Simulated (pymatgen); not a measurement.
# PbClF: X-ray and neutron lines compared

PbClF, monoclinic, space group P2₁ (No. 4), with a = 4.745 Å, b = 5.822 Å, c = 5.828 Å and β = 91.7° (computed by DFT). The two patterns below are simulations from the same structure, for Cu Kα₁ radiation (1.5406 Å) and neutrons of 1.225 Å (without magnetic scattering). The axis d doesn’t depend on the wavelength, so lines of the same planes stand at the same place.

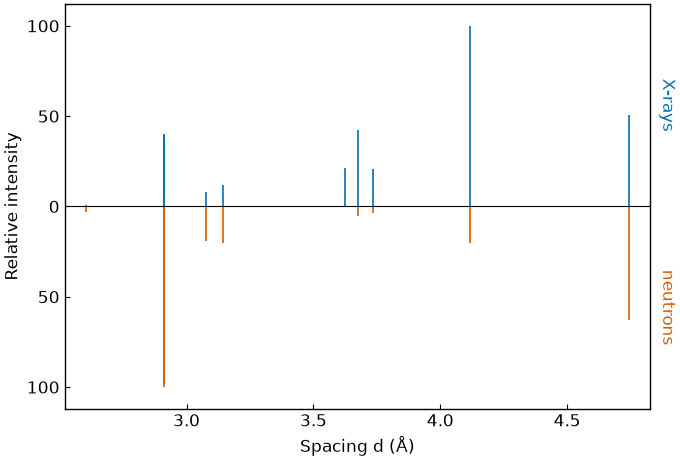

In the range that both cover, (011) (d = 4.118 Å) is the strongest line with X-rays and (020) (d = 2.911 Å) with neutrons. (020) goes from 40 % with X-rays to 100 % with neutrons. (011) goes from 100 % with X-rays to 20 % with neutrons. X-rays scatter from electrons, so Pb with 82 of them outweighs F with 9, and the atoms' scattering falls off towards small d. Neutrons scatter from nuclei, without such a fall-off, and with scattering lengths that have nothing to do with the number of electrons: 9.4 fm for Pb, 9.6 fm for Cl and 5.7 fm for F. The X-ray pattern was computed with B factors of 0.9 to 2.0 Å², the neutron pattern with B factors of 0.6 to 1.2 Å². Both patterns are scaled to their strongest line in the range shown; lines under about 2 % are missing. The run says nothing on whether this crystal structure is the stable one.

Run times and hardware (pymatgen, PbClF), all on 1 thread of Arm Neoverse V2, shared host:

| run | wall time |
| --- | --- |
| X-ray powder pattern | 1.2 s |
| neutron powder pattern | 1.2 s |
